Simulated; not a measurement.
# Al$_{18}$MoRu$_{11}$: geometry relaxation (part 1 of 3)

Al$_{18}$MoRu$_{11}$ (slab, 30 atoms in the cell), computed with DFT PBE, scalar-relativistic, plane waves, PAW, no spin polarisation.

The structure derives from a Materials Project entry. The input holds or restrains some coordinates. Forces given for the steps count only the free coordinates. It belongs to a series of runs on one base structure; here: Mo in place of Ru, atoms relaxed.

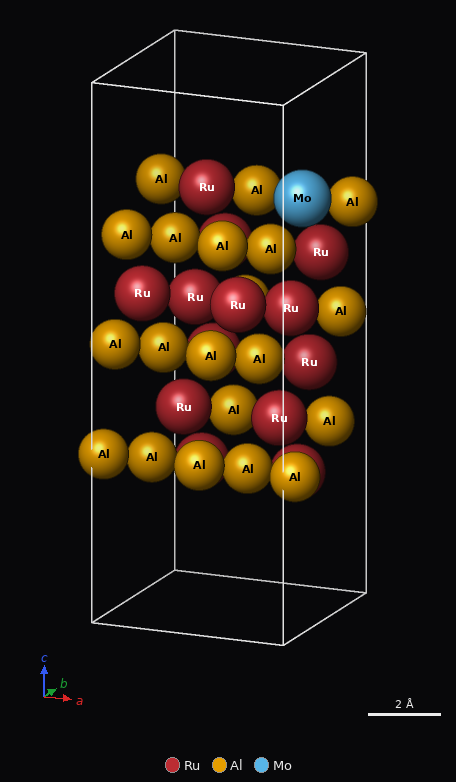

*The starting structure (spheres-only view of the cell of the calculation, with the vacuum cut short, seen slightly off an axis). An atom can appear more than once, as a periodic image.*

## Input
```yaml
crystal:
  lattice:
    - [6.1556035, 0.0, 0.0]
    - [-1.53890088, 7.30699134, 0.0]
    - [0.0, 0.0, 25.3892401902]
  atoms:
    - { symbol: Ru, position: [0.21050241, 0.84200965, 0.3347874901] }
    - { symbol: Ru, position: [0.71050241, 0.84200965, 0.3347874901] }
    - { symbol: Al, position: [0.11478691, 0.45914765, 0.3585260858] }
    - { symbol: Al, position: [0.61478691, 0.45914765, 0.3585260858] }
    - { symbol: Al, position: [0.02217758, 0.08871031, 0.3814943088] }
    - { symbol: Al, position: [0.52217758, 0.08871031, 0.3814943088] }
    - { symbol: Al, position: [0.429568245, 0.71827297, 0.4044625318] }
    - { symbol: Al, position: [0.929568245, 0.71827297, 0.4044625318] }
    - { symbol: Ru, position: [0.333852745, 0.33541097, 0.4282011274] }
    - { symbol: Ru, position: [0.833852745, 0.33541097, 0.4282011274] }
    - { symbol: Ru, position: [0.23267999, 0.93071996, 0.4532931814] }
    - { symbol: Ru, position: [0.73267999, 0.93071996, 0.4532931814] }
    - { symbol: Al, position: [0.13696449, 0.54785796, 0.477031777] }
    - { symbol: Al, position: [0.63696449, 0.54785796, 0.477031777] }
    - { symbol: Al, position: [0.044355155, 0.17742062, 0.5] }
    - { symbol: Al, position: [0.544355155, 0.17742062, 0.5] }
    - { symbol: Al, position: [0.45174582, 0.80698329, 0.522968223] }
    - { symbol: Al, position: [0.95174582, 0.80698329, 0.522968223] }
    - { symbol: Ru, position: [0.35603032, 0.42412128, 0.5467068186] }
    - { symbol: Ru, position: [0.85603032, 0.42412128, 0.5467068186] }
    - { symbol: Ru, position: [0.25485757, 0.01943027, 0.5717988726] }
    - { symbol: Ru, position: [0.75485757, 0.01943027, 0.5717988726] }
    - { symbol: Al, position: [0.15914207, 0.63656827, 0.5955374682] }
    - { symbol: Al, position: [0.65914207, 0.63656827, 0.5955374682] }
    - { symbol: Al, position: [0.066532735, 0.26613093, 0.6185056912] }
    - { symbol: Al, position: [0.566532735, 0.26613093, 0.6185056912] }
    - { symbol: Al, position: [0.4739234, 0.8956936, 0.6414739142] }
    - { symbol: Al, position: [0.9739234, 0.8956936, 0.6414739142] }
    - { symbol: Ru, position: [0.3782079, 0.5128316, 0.6652125099] }
    - { symbol: Mo, position: [0.8782079, 0.5128316, 0.6652125099] }
basis:
  ecutwfc: 420.0
  fft_grid_basis: typed
kpoints:
  mp_grid: { grid: [5, 4, 1] }
hamiltonian:
  xc: pbe
  pseudopotentials: { kind: paw }
scf:
  occupations: { method: gaussian, width: 0.1 }
output:
  forces: true
  eigenvalues: true
efield:
  axis: 3
  dipole_correction: true
  ramp_width: 0.04
relax:
  adjacent_minimum: "off"
  f_tol: 0.04
  max_steps: 40
  constraints: [{ sites: [0, 1, 2, 3, 4, 5, 6, 7, 8, 9, 10, 11, 12, 13] }]
```

Launched with:
```bash
dft run input.yaml --threads 4 --pin off --max-ram 8847MiB --backend cpu --events-out ev --progress --plain --runs-dir out
```

## The program's output
```
Engine: dft, aarch64-unknown-linux-gnu
Pseudopotentials: kind: paw
Pseudopotential: Ru, paw, valence charge 16, recommended cutoff 420 eV (normal), Ru.paw
Pseudopotential: Al, paw, valence charge 3, recommended cutoff 420 eV (normal), Al.paw
Pseudopotential: Mo, paw, valence charge 14, recommended cutoff 420 eV (normal), Mo.paw
Functional definition: PBE
  parameter kappa = 0.804
  parameter beta = 0.06672455060314922
  exchange = pbe_x(kappa = kappa, mu = beta*pi^2/3)
  correlation = pbe_c(beta = beta)
Crystal: 30 atoms, lattice volume = 1141.981 Å³
Basis set: ecut = 420 eV, 22377 PW (Γ), exchange–correlation on 90×100×360 points (8 copies of the dense FFT grid, shifted against one another)
Bands: 152, of which v1, the nominal top of the filled ones, is band 122 counted from 1 (121 counted from 0)
Symmetry: 1 space group operations
Space group: P1 (ITA 1), of the structure as read, at distance tolerance 1.0e-4 Å
k-points: 11 of 20 (time reversal used)
Non-local potential: Ru, projectors of the file, l = 0: 3, l = 1: 2, l = 2: 2, l = 3: 1
Non-local potential: Al, projectors of the file, l = 0: 2, l = 1: 2, l = 2: 1
Non-local potential: Mo, projectors of the file, l = 0: 3, l = 1: 2, l = 2: 2, l = 3: 1
PAW form: soft (Blöchl's): semilocal exchange-correlation on the pseudo side does not see the compensation charge
PAW one-centre angular grid: Ru, 590 points (default); XC on 64 Gauss nodes
PAW one-centre angular grid: Al, 110 points (default); XC on 64 Gauss nodes
PAW one-centre angular grid: Mo, 590 points (default); XC on 64 Gauss nodes
Initial density: superposition of atomic densities (neutral atoms: chi_scale 0, normalization atom), corrected by the library's trained network
Initial wavefunctions: pseudopotential atomic-orbital guess
Functional: x = pbe(κ = 0.804, μ = 0.2195149727645171), c = pbe(β = 0.06672455060314922)
SCF iter   1: F=—  HF=-79300.554992 eV  |F-HF|=—  |Δ(HF+E_count)|=         —  Δρ=4.10e-3  dr2=3.14e-1  ethr=1.77e-3  p=0.041 e·Å  D=6.51e-3 V/Å  ΔV_dip=-0.17 eV  dr2_dipole=3.96e-2  V_vac-E_F(+/−)=3.92/4.08 eV  ⟨swp⟩=8.7  Hψ=8200  notcnv=0  defer=11
efield: sawtooth ramp at fractional position 0.9800 (placed from the atoms, in the widest stretch of the axis that holds none; the zero of the levels goes with the place), width 0.0400; the density the first Hamiltonian is built on has a dipole p = 0.041 e·Å; the dipole correction subtracts the counter field D = 6.51e-3 V/Å, which shifts the + side's vacuum level by -0.17 eV against the − side's; the planar-averaged density in the ramp window peaks in size at 1.2e-5 e/Å³
preconditioner: auto → LDOS  [metal: Δε(μ)=0.010 eV  Ē_g=5.150 eV  σ=0.100 eV  W_gap=0.06  n_scr=176 (ndim 8)  ℏωp=13.4 eV  f_vac=0.548  D(μ)=15.47/eV (n_scr^D=80)  β→1.0]
SCF iter   2: F=—  HF=-79300.559335 eV  |F-HF|=—  |Δ(HF+E_count)|=   4.34e-3  Δρ=2.48e-3  dr2=1.70e-1  ethr=1.29e-4  p=-0.008 e·Å  D=-1.22e-3 V/Å  ΔV_dip=0.03 eV  dr2_dipole=3.01e-3  V_vac-E_F(+/−)=3.97/3.94 eV  ⟨swp⟩=2.4  Hψ=3227  notcnv=0  defer=199
SCF iter   3: F=—  HF=-79300.537214 eV  |F-HF|=—  |Δ(HF+E_count)|=   2.21e-2  Δρ=8.70e-4  dr2=2.04e-2  ethr=6.98e-5  p=0.001 e·Å  D=1.80e-4 V/Å  ΔV_dip=-0.00 eV  dr2_dipole=2.63e-4  V_vac-E_F(+/−)=3.96/3.96 eV  ⟨swp⟩=2.6  Hψ=2964  notcnv=0  defer=199
SCF iter   4: F=—  HF=-79300.533781 eV  |F-HF|=—  |Δ(HF+E_count)|=   3.43e-3  Δρ=2.34e-4  dr2=1.26e-3  ethr=8.38e-6  p=-0.004 e·Å  D=-6.24e-4 V/Å  ΔV_dip=0.02 eV  dr2_dipole=7.42e-7  V_vac-E_F(+/−)=3.97/3.95 eV  ⟨swp⟩=2.2  Hψ=2510  notcnv=0  defer=110
SCF iter   5: F=—  HF=-79300.533847 eV  |F-HF|=—  |Δ(HF+E_count)|=   6.62e-5  Δρ=1.00e-4  dr2=2.13e-4  ethr=5.16e-7  p=-0.006 e·Å  D=-1.02e-3 V/Å  ΔV_dip=0.03 eV  dr2_dipole=2.30e-12  V_vac-E_F(+/−)=3.98/3.95 eV  ⟨swp⟩=2.5  Hψ=2850  notcnv=0  defer=106
SCF iter   6: F=—  HF=-79300.533894 eV  |F-HF|=—  |Δ(HF+E_count)|=   4.70e-5  Δρ=4.33e-5  dr2=5.41e-5  ethr=8.74e-8  p=-0.008 e·Å  D=-1.20e-3 V/Å  ΔV_dip=0.03 eV  dr2_dipole=2.06e-7  V_vac-E_F(+/−)=3.98/3.95 eV  ⟨swp⟩=2.5  Hψ=2695  notcnv=0  defer=106
SCF iter   7: F=-79300.533905 eV  HF=-79300.533904 eV  |F-HF|=1.11e-6  |Δ(HF+E_count)|=   9.88e-6  Δρ=1.42e-5  dr2=4.22e-6  ethr=1.64e-8  p=-0.008 e·Å  D=-1.28e-3 V/Å  ΔV_dip=0.03 eV  dr2_dipole=3.58e-8  V_vac-E_F(+/−)=3.99/3.95 eV  ⟨swp⟩=19.5  Hψ=8538  notcnv=0
SCF 1 converged in 7 iterations: F = -79300.533905 eV  dr2 = 4.22e-6
  greatest PAW one-centre occupation: 0.999 electrons in one spin orbital (limit 2), on the Ru atom at site 0 (counted from 0), in its partial waves of l = 0
relax step   1: F+E_penalty+E_count = -79300.53390474 eV  Δ(F+E_penalty+E_count) = +0.000e0 eV  max|allowed force component| = 1.579e0 eV/Å  Δτ_max = 0.0000 Å  (7 SCF iters, dr2 threshold 4.00e-5 eV, accepted)
Initial density: handed on by an earlier stage of this run
Initial wavefunctions: those handed on with the density
iter 1 solved again at ethr=2.67e-4 eV; its pass at ethr=3.10e-3 eV (dr2=6.51e-1 eV) is discarded
SCF iter   1: F=—  HF=-79301.103276 eV  |F-HF|=—  |Δ(HF+E_count)|=         —  Δρ=7.15e-3  dr2=7.12e-1  ethr=2.67e-4  p=-0.008 e·Å  D=-1.28e-3 V/Å  ΔV_dip=0.03 eV  dr2_dipole=6.46e-2  V_vac-E_F(+/−)=4.00/3.97 eV  ⟨swp⟩=2.0  Hψ=5640  notcnv=0  defer=212
efield: sawtooth ramp at fractional position 0.9800 (handed on by an earlier solve), width 0.0400; the density the first Hamiltonian is built on has a dipole p = -0.008 e·Å; the dipole correction subtracts the counter field D = -1.28e-3 V/Å, which shifts the + side's vacuum level by +0.03 eV against the − side's; the planar-averaged density in the ramp window peaks in size at 4.6e-7 e/Å³
preconditioner: auto → LDOS  [metal: Δε(μ)=0.039 eV  Ē_g=5.152 eV  σ=0.100 eV  W_gap=0.21  n_scr=176 (ndim 8)  ℏωp=13.4 eV  f_vac=0.547  D(μ)=14.15/eV (n_scr^D=64)  β→1.0]
SCF iter   2: F=—  HF=-79301.091469 eV  |F-HF|=—  |Δ(HF+E_count)|=   1.18e-2  Δρ=4.35e-3  dr2=5.60e-1  ethr=2.67e-4  p=0.006 e·Å  D=9.32e-4 V/Å  ΔV_dip=-0.02 eV  dr2_dipole=9.81e-9  V_vac-E_F(+/−)=3.94/3.96 eV  ⟨swp⟩=3.0  Hψ=3102  notcnv=0  defer=212
SCF iter   3: F=—  HF=-79301.011007 eV  |F-HF|=—  |Δ(HF+E_count)|=   8.05e-2  Δρ=1.63e-3  dr2=6.69e-2  ethr=2.29e-4  p=0.011 e·Å  D=1.72e-3 V/Å  ΔV_dip=-0.04 eV  dr2_dipole=2.63e-3  V_vac-E_F(+/−)=3.92/3.97 eV  ⟨swp⟩=2.2  Hψ=2413  notcnv=0  defer=212
SCF iter   4: F=—  HF=-79301.001214 eV  |F-HF|=—  |Δ(HF+E_count)|=   9.79e-3  Δρ=3.48e-4  dr2=2.16e-3  ethr=2.74e-5  p=0.013 e·Å  D=2.02e-3 V/Å  ΔV_dip=-0.05 eV  dr2_dipole=3.41e-5  V_vac-E_F(+/−)=3.91/3.96 eV  ⟨swp⟩=2.2  Hψ=2643  notcnv=0  defer=208
SCF iter   5: F=—  HF=-79301.001231 eV  |F-HF|=—  |Δ(HF+E_count)|=   1.78e-5  Δρ=1.16e-4  dr2=2.38e-4  ethr=8.84e-7  p=0.014 e·Å  D=2.15e-3 V/Å  ΔV_dip=-0.05 eV  dr2_dipole=1.16e-5  V_vac-E_F(+/−)=3.91/3.96 eV  ⟨swp⟩=2.6  Hψ=2838  notcnv=0  defer=208
SCF iter   6: F=-79301.001325 eV  HF=-79301.001314 eV  |F-HF|=1.14e-5  |Δ(HF+E_count)|=   8.22e-5  Δρ=5.05e-5  dr2=4.75e-5  ethr=4.10e-8  p=0.014 e·Å  D=2.29e-3 V/Å  ΔV_dip=-0.06 eV  dr2_dipole=2.84e-7  V_vac-E_F(+/−)=3.90/3.96 eV  ⟨swp⟩=16.2  Hψ=9859  notcnv=0
SCF 2 converged in 6 iterations: F = -79301.001325 eV  dr2 = 4.75e-5
relax step   2: F+E_penalty+E_count = -79301.00132507 eV  Δ(F+E_penalty+E_count) = -4.674e-1 eV  max|allowed force component| = 5.184e-1 eV/Å  Δτ_max = 0.1980 Å  (6 SCF iters, dr2 threshold 1.00e-4 eV, accepted)
SCF iter   1: F=—  HF=-79301.085475 eV  |F-HF|=—  |Δ(HF+E_count)|=         —  Δρ=3.62e-3  dr2=2.96e-1  ethr=7.98e-4  p=0.014 e·Å  D=2.29e-3 V/Å  ΔV_dip=-0.06 eV  dr2_dipole=6.02e-2  V_vac-E_F(+/−)=3.91/3.97 eV  ⟨swp⟩=3.6  Hψ=3213  notcnv=0  defer=209
efield: sawtooth ramp at fractional position 0.9800 (handed on by an earlier solve), width 0.0400; the density the first Hamiltonian is built on has a dipole p = 0.014 e·Å; the dipole correction subtracts the counter field D = 2.29e-3 V/Å, which shifts the + side's vacuum level by -0.06 eV against the − side's; the planar-averaged density in the ramp window peaks in size at 7.3e-7 e/Å³
preconditioner: auto → LDOS  [metal: Δε(μ)=0.034 eV  Ē_g=5.147 eV  σ=0.100 eV  W_gap=0.19  n_scr=176 (ndim 8)  ℏωp=13.4 eV  f_vac=0.547  D(μ)=13.44/eV (n_scr^D=60)  β→1.0]
SCF iter   2: F=—  HF=-79301.075113 eV  |F-HF|=—  |Δ(HF+E_count)|=   1.04e-2  Δρ=2.09e-3  dr2=1.04e-1  ethr=1.21e-4  p=0.004 e·Å  D=6.82e-4 V/Å  ΔV_dip=-0.02 eV  dr2_dipole=1.74e-3  V_vac-E_F(+/−)=3.94/3.96 eV  ⟨swp⟩=2.3  Hψ=2996  notcnv=0  defer=211
SCF iter   3: F=—  HF=-79301.064328 eV  |F-HF|=—  |Δ(HF+E_count)|=   1.08e-2  Δρ=9.28e-4  dr2=1.96e-2  ethr=4.27e-5  p=0.007 e·Å  D=1.07e-3 V/Å  ΔV_dip=-0.03 eV  dr2_dipole=2.96e-4  V_vac-E_F(+/−)=3.93/3.96 eV  ⟨swp⟩=2.1  Hψ=2505  notcnv=0  defer=211
SCF iter   4: F=—  HF=-79301.061654 eV  |F-HF|=—  |Δ(HF+E_count)|=   2.67e-3  Δρ=1.54e-4  dr2=4.97e-4  ethr=8.01e-6  p=0.006 e·Å  D=9.93e-4 V/Å  ΔV_dip=-0.03 eV  dr2_dipole=4.19e-5  V_vac-E_F(+/−)=3.94/3.96 eV  ⟨swp⟩=2.7  Hψ=2835  notcnv=0  defer=211
SCF iter   5: F=—  HF=-79301.060772 eV  |F-HF|=—  |Δ(HF+E_count)|=   8.81e-4  Δρ=5.24e-5  dr2=7.25e-5  ethr=2.03e-7  p=0.006 e·Å  D=1.00e-3 V/Å  ΔV_dip=-0.03 eV  dr2_dipole=1.31e-5  V_vac-E_F(+/−)=3.94/3.96 eV  ⟨swp⟩=2.3  Hψ=2935  notcnv=0  defer=209
SCF iter   6: F=-79301.060789 eV  HF=-79301.060785 eV  |F-HF|=3.38e-6  |Δ(HF+E_count)|=   1.27e-5  Δρ=1.84e-5  dr2=5.50e-6  ethr=6.88e-9  p=0.006 e·Å  D=9.87e-4 V/Å  ΔV_dip=-0.03 eV  dr2_dipole=2.91e-7  V_vac-E_F(+/−)=3.94/3.96 eV  ⟨swp⟩=17.5  Hψ=8939  notcnv=0
SCF 3 converged in 6 iterations: F = -79301.060789 eV  dr2 = 5.50e-6
relax step   3: F+E_penalty+E_count = -79301.06078850 eV  Δ(F+E_penalty+E_count) = -5.946e-2 eV  max|allowed force component| = 1.316e-1 eV/Å  Δτ_max = 0.0934 Å  (6 SCF iters, dr2 threshold 1.68e-5 eV, accepted)
```

Timing: the PBE relaxation behind this (30 atoms in its input) took 6.4 min (wall time) on 4 threads of Arm Neoverse V2, with a peak memory of 4 GiB. The host was shared, so the time is rough. The program was a development build.
